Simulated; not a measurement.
## CsH (Fm-3m): phonon inputs changed

Which inputs matter for the phonons of CsH (Fm-3m), and which break the run?

Calculated with an electronic-structure code; DFT PBEsol, scalar-relativistic, plane waves, PseudoDojo norm-conserving pseudopotentials.

The database entry behind the starting cell differs from later determinations by our own check (0.1 to 0.3 % short, probably kX units), so it need not match the best structure at ambient conditions.

### Step 1. The starting structure

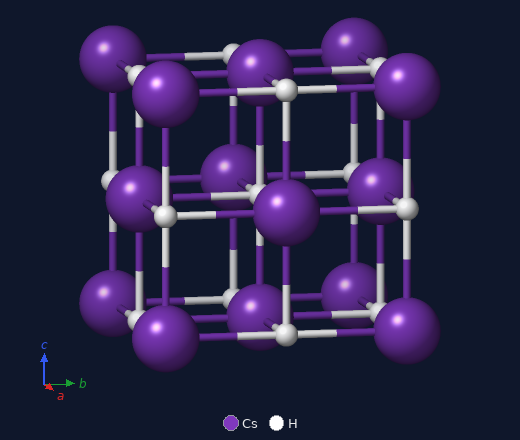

Start, viewed slightly off an axis; caesium purple, hydrogen white. This picture shows the conventional cell, with its axes. Some periodic images of atoms are drawn too.

### Step 2. Zone-centre response

The cell comes from relaxations at this level that are not shown. The zone centre comes first: it holds the modes that light can see, as far as symmetry allows. The response to a homogeneous field gives the Born charges and the dielectric tensor, and its change with displacement the Raman tensors.

Input file input.yaml:

```yaml
crystal:
  lattice:
    - [0.0, 3.1254059749, 3.1254059749]
    - [3.1254059749, 0.0, 3.1254059749]
    - [3.1254059749, 3.1254059749, 0.0]
  atoms:
    - { symbol: Cs, position: [0.0, 0.0, 0.0] }
    - { symbol: H, position: [0.5, 0.5, 0.5] }
kpoints:
  mp_grid: { grid: [8, 8, 8] }
hamiltonian:
  xc: pbesol
  pseudopotentials: { kind: nc, accuracy: standard }
scf:
  occupations: { method: fixed }
output:
  eigenvalues: true
phonons:
  method: dfpt
  dielectric: true
  rigid_motions: translations
  raman: true
```

Launch:

```bash
> dft run input.yaml --threads 4 --pin off --max-ram 7168MiB --backend cpu --events-out ev --progress --plain --runs-dir out
```

Numbers of over 12 decimals in the logs are rounded to 6 here.

The program printed:

```text
Engine: dft, aarch64-unknown-linux-gnu
Pseudopotentials: kind: nc
Pseudopotential: Cs, nc, valence charge 9, recommended cutoff 680.284656 eV (normal), Cs.nc.paw (PseudoDojo's, or run here from an input of PseudoDojo's; its table is named by hamiltonian.pseudopotentials.accuracy)
Pseudopotential: H, nc, valence charge 1, recommended cutoff 979.609905 eV (normal), H.nc.paw (PseudoDojo's, or run here from an input of PseudoDojo's; its table is named by hamiltonian.pseudopotentials.accuracy)
Functional definition: PBEsol
  exchange = pbesol_x
  correlation = pbesol_c
Crystal: 2 atoms, lattice volume = 61.059 Å³
Basis set: ecut = 979.609905 eV, 4279 PW (Γ), exchange–correlation on 96×96×96 points (8 copies of the dense FFT grid, shifted against one another)
Bands: 9, of which v1, the nominal top of the filled ones, is band 5 counted from 1 (4 counted from 0)
Symmetry: 48 space group operations
k-points: 59 of 512 (irreducible under 8 space group operations, time reversal used)
Non-local potential: Cs, projectors of the file, l = 0: 2, l = 1: 2, l = 2: 2, l = 3: 2
Non-local potential: H, projectors of the file, l = 0: 2, l = 1: 1
Initial density: superposition of atomic densities (chi_scale 0.1, normalization cell, long waves kept (reshape's long-wave potential 0.00 eV rms))
Initial wavefunctions: pseudopotential atomic-orbital guess
Functional: x = pbesol(κ = 0.804, μ = 0.123457), c = pbesol(β = 0.046)
SCF iter   1: F=—  HF=-652.499516 eV  |F-HF|=—  |Δ(HF+E_count)|=         —  Δρ=3.81e-2  dr2=1.51e0  ethr=3.10e-3  ⟨swp⟩=5.5  Hψ=3642  notcnv=0  defer=103
preconditioner: auto → none  [insulator: Δε(μ)=3.388 eV  Ē_g=11.266 eV  n_scr=14 (ndim 8)  ℏωp=13.4 eV  f_vac=0.000  ε∞_Penn≈2.4]
SCF iter   2: F=—  HF=-651.948209 eV  |F-HF|=—  |Δ(HF+E_count)|=   5.51e-1  Δρ=5.82e-3  dr2=3.70e-2  ethr=3.10e-3  ⟨swp⟩=3.1  Hψ=1321  notcnv=0  defer=109
SCF iter   3: F=—  HF=-651.955005 eV  |F-HF|=—  |Δ(HF+E_count)|=   6.80e-3  Δρ=3.08e-3  dr2=4.91e-3  ethr=3.70e-4  ⟨swp⟩=2.8  Hψ=1320  notcnv=0  defer=113
SCF iter   4: F=—  HF=-651.959699 eV  |F-HF|=—  |Δ(HF+E_count)|=   4.69e-3  Δρ=4.58e-4  dr2=1.63e-4  ethr=4.91e-5  ⟨swp⟩=3.6  Hψ=903  notcnv=0  defer=113
SCF iter   5: F=—  HF=-651.959800 eV  |F-HF|=—  |Δ(HF+E_count)|=   1.01e-4  Δρ=8.01e-5  dr2=3.25e-6  ethr=1.63e-6  ⟨swp⟩=2.1  Hψ=914  notcnv=0  defer=113
SCF iter   6: F=—  HF=-651.959801 eV  |F-HF|=—  |Δ(HF+E_count)|=   1.31e-6  Δρ=1.82e-5  dr2=2.29e-7  ethr=3.25e-8  ⟨swp⟩=2.4  Hψ=892  notcnv=0  defer=111
SCF iter   7: F=—  HF=-651.959784 eV  |F-HF|=—  |Δ(HF+E_count)|=   1.75e-5  Δρ=5.19e-6  dr2=1.35e-8  ethr=2.29e-9  ⟨swp⟩=2.8  Hψ=875  notcnv=0  defer=110
SCF iter   8: F=—  HF=-651.959784 eV  |F-HF|=—  |Δ(HF+E_count)|=   4.16e-9  Δρ=5.95e-7  dr2=2.13e-10  ethr=1.35e-10  ⟨swp⟩=2.4  Hψ=862  notcnv=0  defer=110
SCF iter   9: F=-651.959784 eV  HF=-651.959784 eV  |F-HF|=1.14e-13  |Δ(HF+E_count)|=  1.14e-13  Δρ=2.21e-8  dr2=3.06e-13  ethr=1.00e-12  ⟨swp⟩=14.9  Hψ=6058  notcnv=0
SCF 1 converged in 9 iterations: F = -651.959784 eV  dr2 = 3.06e-13
DFPT response loops at Γ: preconditioner auto → none (the input reference at scf.mixing.eps_inf says where Resta's filter doesn't serve); β = 0.50; Broyden in place of MSR1
── the response to a field inside a basis, on 10×10×10 k-points: an SCF that follows is theirs, and a resumed run solves both again ──
Bands: 6, of which v1, the nominal top of the filled ones, is band 5 counted from 1 (4 counted from 0)
k-points: 110 of 1000 (irreducible under 12 space group operations)
Initial density: handed on by an earlier stage of this run
Initial wavefunctions: pseudopotential atomic-orbital guess (no wavefunctions were taken with the density)
Eigensolver: Dense (110 Hₖ)
SCF iter   1: F=—  HF=-651.959031 eV  |F-HF|=—  |Δ(HF+E_count)|=         —  Δρ=5.15e-5  dr2=2.06e-7  ethr=1.00e-1
preconditioner: auto → none  [insulator: Δε(μ)=2.167 eV  Ē_g=9.654 eV  n_scr=14 (ndim 8)  ℏωp=13.4 eV  f_vac=0.010  ε∞_Penn≈2.9]
SCF iter   2: F=—  HF=-651.959032 eV  |F-HF|=—  |Δ(HF+E_count)|=   1.08e-6  Δρ=2.62e-5  dr2=5.33e-8  ethr=2.06e-9
SCF iter   3: F=-651.959032 eV  HF=-651.959032 eV  |F-HF|=4.29e-11  |Δ(HF+E_count)|=   3.84e-7  Δρ=4.04e-7  dr2=5.57e-11  ethr=5.33e-10
SCF 1 converged in 3 iterations: F = -651.959032 eV  dr2 = 5.57e-11
DFPT response loops at Γ: mixed as the last ones told, above
DFPT response loops at Γ: mixed as the last ones told, above
SCF converged after 9 iterations
Free energy (F): -651.959784 eV
Harris-Foulkes:  -651.959784 eV  (|F-HF|=1.14e-13)
Internal energy: -651.959784 eV  (E = F + TS)
E sigma→0 (E₀):  -651.959784 eV
Fermi energy:    3.747791 eV
--- Per-component energies (eV) ---
  E_band       = -56.340558
  E_kinetic    = 154.784436
  E_local      = -326.921428  (includes V_loc(G=0)·N_el)
  E_nonlocal   = 88.464643
  E_hartree    = 82.851703
  E_xc         = -195.508437
  E_vxc        = -138.371618  (∫ρ·V_xc dr)
  E_ewald      = -455.630701
  E_smearing   = -0.000000  (= −TS)
  E_closure    = -0.000000  (closes the sum)
  Σ components = -651.959784   (vs F -651.959784, Δ=0.00e0)
--- Band table (eV; the first three rows and the last of 59) ---
  k-point 0: bands = ["-17.7353", "-4.1017", "-4.1017", "-4.1017", "1.8411", "8.8798", "8.8798", "8.8798", "9.7695"]
  k-point 1: bands = ["-17.7210", "-4.2738", "-4.1182", "-4.1182", "2.1095", "8.3479", "8.9954", "8.9954", "9.5096"]
  k-point 2: bands = ["-17.6862", "-4.6474", "-4.1575", "-4.1575", "2.7415", "7.2307", "8.9038", "8.9038", "9.6221"]
  k-point 58: bands = ["-17.6040", "-4.7017", "-4.7017", "-4.4829", "2.8966", "7.8450", "7.8450", "8.8656", "12.3054"]
--- Phonons (Γ-DFPT): 2 representative perturbations + reference, on 59 of 512 k-points (Σ response iterations 6) ---
  k mesh reduced under 8 symmetry operations, with k and −k counted as one. Each operation leaves every solved perturbation unchanged. A smaller set is not considered because the run solves the response to a homogeneous field
  ASR residual: 2.063e-5 → 0.000e0 eV/Å²; symmetrization residual: 1.118e-7 eV/Å²
  ASR residual per site (eV/Å²): 2.06e-5 8.50e-6
  Γ frequencies (cm⁻¹): 0.00 0.00 0.00 402.43 402.43 402.43
  ε∞ (high-frequency dielectric tensor):
        3.296817    -0.000000     0.000000
       -0.000000     3.296817     0.000000
        0.000000     0.000000     3.296817
  ε⁰ (static dielectric tensor: ions relaxed, cell fixed):
        9.681251     0.000000    -0.000000
        0.000000     9.681251    -0.000000
       -0.000000    -0.000000     9.681251
  ε⁰ − ε∞ (ionic part):
        6.384433     0.000000    -0.000000
        0.000000     6.384433    -0.000000
       -0.000000    -0.000000     6.384433
  softest optical mode at Γ: 402.43 cm⁻¹; the repairs (sum rule, projections) moved no ω² at Γ by more than (1.57 cm⁻¹)²
  Born effective charges Z* (e; rows j = field, columns β = displacement):
    site 0:
         1.13293    0.00000   -0.00000
         0.00000    1.13293    0.00000
        -0.00000   -0.00000    1.13293
    site 1:
        -1.13293   -0.00000    0.00000
        -0.00000   -1.13293   -0.00000
         0.00000    0.00000   -1.13293
  Z* charge neutrality: 3.417e-4 e pre-enforcement
  solved inside a basis spanned on kpoints, on 10×10×10 k-points: ε∞ is read to err by 7.1e-3, Z* by 9.7e-3 e (field_mesh: kpoints solves on kpoints); Z* is corrected for what the basis lacks
  Raman tensors (in the event stream and the table raman_tensors.tsv): an entry may err by 1.1e-3 Å², one of the second-order susceptibility by 1.9e-19 pm/V (basis, points and sum rule); their sum over the sites missed zero by 8.668e-20 Å² ahead of its enforcement
  optical modes at Γ without the LO–TO term, one row a degenerate level:
      ω (cm⁻¹)  modes    IR ((D/Å)²/amu)  static Raman (Å⁴/amu)  depolarisation
        402.43      3            88.7993                 0.0000               —
  optical modes at Γ + LO–TO along q̂ = [1.0000, 0.0000, 0.0000]:
      ω (cm⁻¹)  modes    IR ((D/Å)²/amu)  static Raman (Å⁴/amu)  depolarisation
        402.43      2            59.1995                 0.0000               —
        689.61      1            29.5998                 0.0000               —
  optical modes at Γ + LO–TO along q̂ = [0.0000, 1.0000, 0.0000]:
      ω (cm⁻¹)  modes    IR ((D/Å)²/amu)  static Raman (Å⁴/amu)  depolarisation
        402.43      2            59.1995                 0.0000               —
        689.61      1            29.5998                 0.0000               —
  optical modes at Γ + LO–TO along q̂ = [0.0000, 0.0000, 1.0000]:
      ω (cm⁻¹)  modes    IR ((D/Å)²/amu)  static Raman (Å⁴/amu)  depolarisation
        402.43      2            59.1995                 0.0000               —
        689.61      1            29.5998                 0.0000               —
```

Elapsed: 1.7 min, on 4 threads of Arm Neoverse V1, shared host; peak memory 1.2 GiB.

The column dr2 measures how far the density is from self-consistency, as an energy; F and HF (Harris–Foulkes) agree once it is small.

This step gave:

```yaml
gap_on_the_k_mesh: 2.066 eV
volume_per_atom: 30.53 Å³
sum_rule_residual_before_enforcement: 2.06e-5 eV/Å²
miss_of_the_charge_sum_rule: 3.42e-4 e
estimated_error_of_the_dielectric_tensor: 0.007100
estimated_error_of_the_born_charges: 0.009696 e
point_group: m-3m
highest_optical_mode_at_the_zone_centre_no_lo_to_term: 402.4 cm⁻¹
lowest_optical_zone_centre_mode: 402.4 cm⁻¹
mean_high_frequency_dielectric_constant: 3.297
largest_born_charge_third_of_the_trace: 1.133 e
mean_static_dielectric_constant: 9.681
top_of_the_zone_centre_spectrum_with_the_field: 689.6 cm⁻¹
```

Without the LO-TO term. Patterns of degenerate modes are one choice out of their space. The modes at Γ (shares of kinetic energy by element, %):

```csv
mode,frequency (cm⁻¹),symmetry,Cs %,H %
1,0.0,acoustic,99,1
2,0.0,acoustic,99,1
3,0.0,acoustic,99,1
4,402.4,T1u,1,99
5,402.4,T1u,1,99
6,402.4,T1u,1,99
```

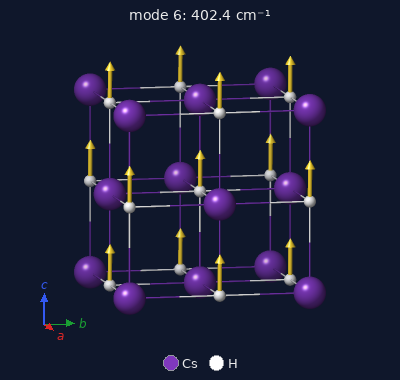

Displacement patterns of mode 6 at Γ; arrows are exaggerated. Some periodic images of atoms are drawn too.

Before it was imposed, the acoustic sum rule was missed by 2.1e-5 eV/Å² and the charge sum rule by 3.4e-4 e. Small misses are needed for a sound result but don't prove that mesh and cutoff are converged. The lowest optical mode is real, 402 cm⁻¹.

### Step 3. Response at finite wavevector

Stability and thermal properties need the whole zone. Linear response on a 4×4×4 q mesh gives force constants as far as a supercell of that size would, and the tensors from the zone-centre run are typed in so that the long-range dipole term is interpolated apart.

input.yaml, the sections that differ from step 2:

```yaml
phonons:
  method: dfpt
  qmesh: [4, 4, 4]
  temperatures: { t_max: 1000, t_step: 50 }
  qpath:
    path:
      - [[0.0, 0.0, 0.0], [0.5, 0.0, 0.5], [0.625, 0.25, 0.625]]
      - [[0.375, 0.375, 0.75], [0.0, 0.0, 0.0], [0.5, 0.5, 0.5], [0.5, 0.25, 0.75], [0.5, 0.0, 0.5]]
    npoints: 10
  non_analytic_term:
    high_frequency_dielectric_tensor: [[3.2968, 0.0, 0.0], [0.0, 3.2968, 0.0], [0.0, 0.0, 3.2968]]
    born_effective_charges:
      - { species: Cs, tensor: [[1.1329, 0.0, 0.0], [0.0, 1.1329, 0.0], [0.0, 0.0, 1.1329]] }
      - { species: H, tensor: [[-1.1329, 0.0, 0.0], [0.0, -1.1329, 0.0], [0.0, 0.0, -1.1329]] }
    source: "zone-centre run at this cell"
# crystal, kpoints, hamiltonian, scf, output: as in step 2
```

The program printed:

```text
[...]
Crystal: 2 atoms, lattice volume = 61.059 Å³
Basis set: ecut = 979.609905 eV, 4279 PW (Γ), exchange–correlation on 96×96×96 points (8 copies of the dense FFT grid, shifted against one another)
Bands: 9, of which v1, the nominal top of the filled ones, is band 5 counted from 1 (4 counted from 0)
Symmetry: 48 space group operations
k-points: 29 of 512
[...]
SCF iter   1: F=—  HF=-652.499528 eV  |F-HF|=—  |Δ(HF+E_count)|=         —  Δρ=3.81e-2  dr2=1.51e0  ethr=3.10e-3  ⟨swp⟩=5.5  Hψ=1789  notcnv=0  defer=46
[...]
SCF iter   9: F=-651.959784 eV  HF=-651.959784 eV  |F-HF|=2.27e-13  |Δ(HF+E_count)|=  1.23e-11  Δρ=1.90e-8  dr2=2.53e-13  ethr=1.00e-12  ⟨swp⟩=14.7  Hψ=2927  notcnv=0
SCF 1 converged in 9 iterations: F = -651.959784 eV  dr2 = 2.53e-13
NSCF: frozen V_eff on 29 k-points
[...]
DFPT response loops at q = (0, 0, 0) (fractional): preconditioner auto → none (the input reference at scf.mixing.eps_inf says where Resta's filter doesn't serve); β = 0.50; Broyden in place of MSR1
[...]
SCF converged after 9 iterations
Free energy (F): -651.959784 eV
[...]
Internal energy: -651.959784 eV  (E = F + TS)
E sigma→0 (E₀):  -651.959784 eV
Fermi energy:    3.747791 eV
[...]
--- Band table (eV; the first three rows and the last of 29) ---
[...]
--- Phonons (Γ-DFPT): 2 representative perturbations + reference (Σ response iterations 6) ---
  ASR residual: 1.748e-5 → 0.000e0 eV/Å²; symmetrization residual: 1.257e-7 eV/Å²
  ASR residual per site (eV/Å²): 1.75e-5 4.53e-6
  Γ frequencies (cm⁻¹): 0.00 0.00 0.00 402.43 402.43 402.43
--- Phonons (arbitrary-q DFPT): 8 irreducible q on the 4×4×4 mesh ---
  q = [0.0000, 0.0000, 0.0000] (star 1, of the zone-centre solve; hermiticity 4.22e-7, symmetrization 7.45e-15): -0.00 0.00 0.00 402.43 402.43 402.43
  q = [0.0000, 0.0000, 0.2500] (star 8, 2 solved perturbations on 288 of 512 k-point pairs; hermiticity 2.94e-7, symmetrization 2.12e-13, the responses' own estimated error 2.3e-5 eV/Å²): 29.99 29.99 45.46 458.93 458.93 694.59
[...]
q = [0.0000, 0.2500, 0.2500] (star 6, 4 solved perturbations in 528 linear systems a pass and spin channel, the states on 164 of 512 k-point pairs; hermiticity 7.84e-7, symmetrization 1.51e-13, the responses' own estimated error 2.1e-5 eV/Å²): 26.22 26.22 54.99 424.87 424.87 637.03
[...]
sum rule: each row above includes the acoustic sum rule's correction from the zone centre's row sums; it moved no ω² by more than (1.11 cm⁻¹)²
  mesh force constants: q→R imaginary residual 3.39e-18; ASR residual 1.748e-5 → 0.000e0 eV/Å²; symmetrization residual 1.110e-15 eV/Å²
  interpolated dispersion: 63 rows × 6 modes
  density of states and harmonic sums: on the 20×20×20 q-mesh, interpolated from the force constants of a 4×4×4 supercell (with the dipole–dipole term of supplied tensors)
  largest difference from the sums on the solved wave vectors: F 1.47e-2 eV, S 1.88e-5 and C_V 3.98e-6 eV/K
  zero-point energy: 0.104883 eV/cell   skipped modes (ω ≤ 0): 3   left out of the sums: 6.25e-5 of the cell's modes: C_V's classical limit lies that fraction below 3 k_B per atom; for a crystal, a wire or a layer, F and S can be off by more, and a phonons.interpolated_qmesh denser along its periods is the remedy for the sampling
```

The job ended after 2.5 min (4 threads; peak memory 2 GiB).

Numbers from this step:

* sum-rule residual before enforcement: 1.75e-5 eV/Å²
* lowest frequency on the path: 0 cm⁻¹
* highest frequency on the path or at a solved wavevector: 698.9 cm⁻¹
* mean frequency: 282 cm⁻¹
* Debye temperature (second moment): 694 K
* logarithmic mean frequency: 148 cm⁻¹
* lowest mode on the q mesh (acoustic modes at Γ apart): 26.22 cm⁻¹
* zero-point energy per atom: 52.44 meV
* heat capacity at 300 K: 20.05 J/(mol atoms K)
* vibrational entropy at 300 K: 36.36 J/(mol atoms K)
* edges of the widest gap between branches, on path and mesh: 64.5, 402.4 cm⁻¹

Frequencies (cm⁻¹) solved at each irreducible wavevector; negative means imaginary. Frequencies by wavevector, by row:

```csv
q in reciprocal lattice units,star,mode 1,mode 2,mode 3,mode 4,mode 5,mode 6
0 0 0,1,0,0,0,402.4,402.4,402.4
0 0 0.25,8,30,30,45.5,458.9,458.9,694.6
0 0 -0.5,4,38.4,38.4,64.5,505.5,505.5,698.9
0 0.25 0.25,6,26.2,26.2,55,424.9,424.9,637
0 0.25 -0.5,24,37.8,46.4,58.6,469.7,487.8,599.2
0 0.25 -0.25,12,38.4,42.5,57.5,455.7,499.6,653.4
0 -0.5 -0.5,3,33.9,33.9,61.1,428,428,488.6
0.25 -0.5 -0.25,6,46,51.4,51.4,468.3,468.3,555.8
```

Symmetry leaves 8 wavevectors to solve. The lowest mode among them, the acoustic zeros apart, lies at q = (0, 0.25, 0.25) and is real, 26.2 cm⁻¹.

(Part 1 of 2 ends here.)

[Logs are printed without paths, hosts, clocks, repeated set-up lines and the standing remarks that a program may print on its own settings, such as how far it seeks lower states.]

[Hosts, paths, dates, database ids (printed as entryN), source tags and the programs' standing remarks are cut or masked in the printed files.]
